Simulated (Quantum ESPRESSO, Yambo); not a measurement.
A series of runs on BN (R3m).

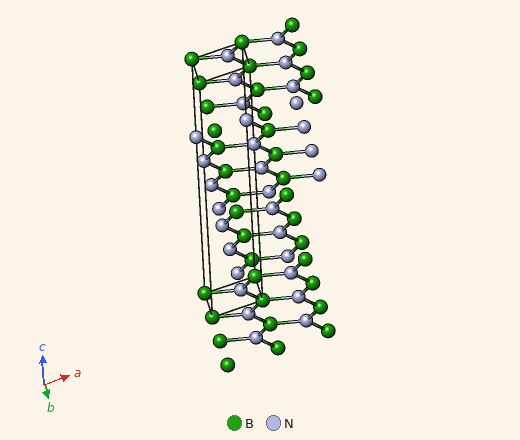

The structure (boron green, nitrogen light blue). Bonds to atoms that aren't drawn are left out. 2×3×1 conventional cells are drawn. Some periodic images of atoms are drawn too.

```xyz
2
Lattice="1.2511 0.7223 3.3729 -1.2511 0.7223 3.3729 0.0000 -1.4447 3.3729" Properties=species:S:1:pos:R:3 pbc="T T T"
B     0.0000    0.0000   10.1155
N     0.0000    0.0000    3.3672
```

The cell and positions are those that the Materials Project relaxed with its own functionals (PBE, PBE+U or r2SCAN), kept fixed. This is not the form that BN usually takes at ambient conditions.

G0W0 on LDA (4×4×4 mesh, Godby-Needs plasmon pole) with the bands raised and the other setting held. Program: Yambo 5.3.0.

```csv
run,1000 / bands,G0W0 gap (eV)
"219 bands, screening to 210.9 eV",4.566,6.517
"158 bands, screening to 210.9 eV",6.329,6.507
"104 bands, screening to 210.9 eV",9.615,6.483
"30 bands, screening to 210.9 eV",33.33,6.375
"16 bands, screening to 210.9 eV",62.5,6.387
```

**Question.** Fit the values against 1000 / bands by a straight line and predict the withheld run, 58 bands, screening to 210.9 eV (1000 / bands = 17.24). How good is the prediction?

Least squares: the means are x = 23.27 and y = 6.454 eV; Σ(x − x̄)(y − ȳ) = -5.92 and Σ(x − x̄)² = 2464, so the slope is -0.002403.

G0W0: 6.510 −0.00240 x eV, with an r.m.s. residual of 0.029 eV. It predicts 6.468 eV; the run gave 6.433 eV, a miss of −0.035 eV, 25 % of the range of the series. The form is too simple for this series: the cheapest rung is not yet where the law holds.

With all rows in place the slope between neighbours lies between -0.007233 and +0.0004054, so the series is no line and its intercept is not to be trusted.

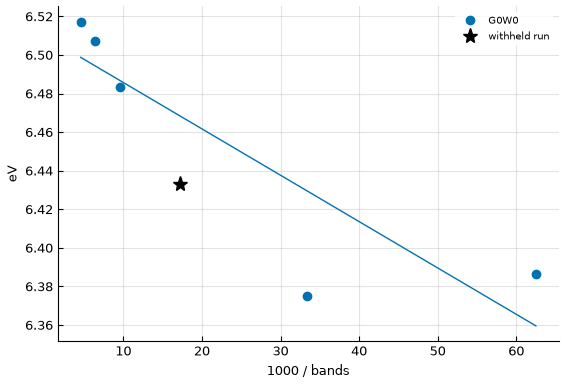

The fit and the withheld run.

Bands and cutoff are coupled, so one setting never gives the basis limit.

Limits: not at the basis limit; coarse k mesh.

Measured cost of this study's runs, whether or not they are used above (LDA, BN, 2 atoms, cutoff 72 Ry), all on 4 MPI ranks of Arm Neoverse V1, shared host:

| program | run | k-mesh | bands | wall time |
| --- | --- | --- | --- | --- |
| Quantum ESPRESSO's pw.x | SCF | 10×10×10 | – | 8.4 s |
| Quantum ESPRESSO's pw.x | states at fixed density | 4×4×4 | 219 | 17 s |

Each time is that of one step. Some steps read the files of earlier runs, which need not all be listed here.

[Paths, hosts, dates, memory and timing lines, banners, echoed tables and standing remarks are left out of the program output.]

[Logs are printed without paths, hosts, clocks, repeated set-up lines and the standing remarks that a program may print on its own settings, such as how far it seeks lower states.]

[Runs of the session that timed out or met a known fault of the program may be left out.]

[Hosts, paths, dates, database ids (printed as entryN), source tags and the programs' standing remarks are cut or masked in the printed files.]

[This study's Quantum ESPRESSO runs used version 7.5.]
